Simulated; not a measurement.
# ε₂ of ZnSiAs₂: PBEsol, r²SCAN and LDA compared

ZnSiAs₂, tetragonal, space group I4̄2d (No. 122); a = 5.586 Å and c = 10.914 Å. The same cell was run with PBEsol, r²SCAN and LDA on 8 × 8 × 8 k-points with the bands interpolated in between, from independent transitions between the bands. The plot shows ε₂ for a field across the optic axis.

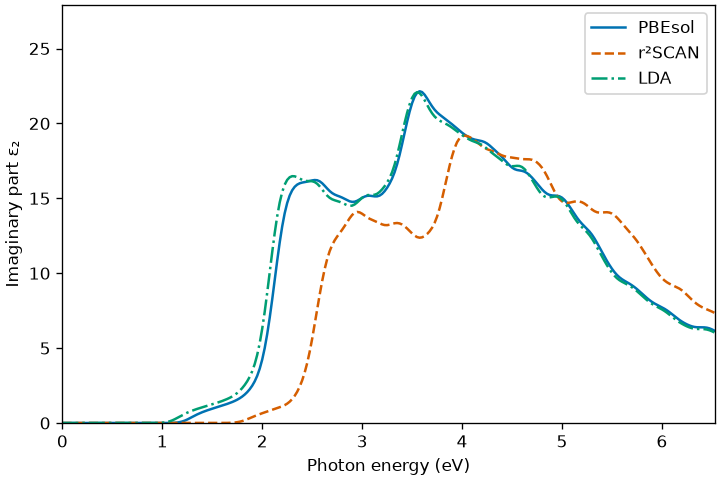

| functional | smallest vertical gap (eV) | ε∞, field across the optic axis | one peak of ε₂ (eV) |
| --- | --- | --- | --- |
| PBEsol | 1.03 | 13.61 | 3.6 |
| r²SCAN | 1.41 | 11.11 | 4.0 |
| LDA | 1.00 | 13.94 | 3.6 |

r²SCAN opens the widest vertical gap, 1.41 eV, 0.41 eV more than LDA, and has the lowest ε∞. Moved up by 0.55 eV, the curve of LDA stays within 15 % of the tallest peak from that of r²SCAN. The attraction between electron and hole is left out; it would move strength to lower energies. Local fields are left out. All of these functionals as a rule give too small a gap.

The run says nothing on whether this crystal structure is the stable one.

Values given without a source come from calculations.

What the underlying runs cost (SCF, optical response and bands, ZnSiAs2, 8 atoms, k-mesh 6×6×6, dense mesh 8×8×8), all on 4 threads of Arm Neoverse V1, shared host:

| level | cutoff | wall time |
| --- | --- | --- |
| PBEsol | 420 eV | 4 min |
| LDA | 420 eV | 4 min |
| r2SCAN | 500 eV | 6.4 min |
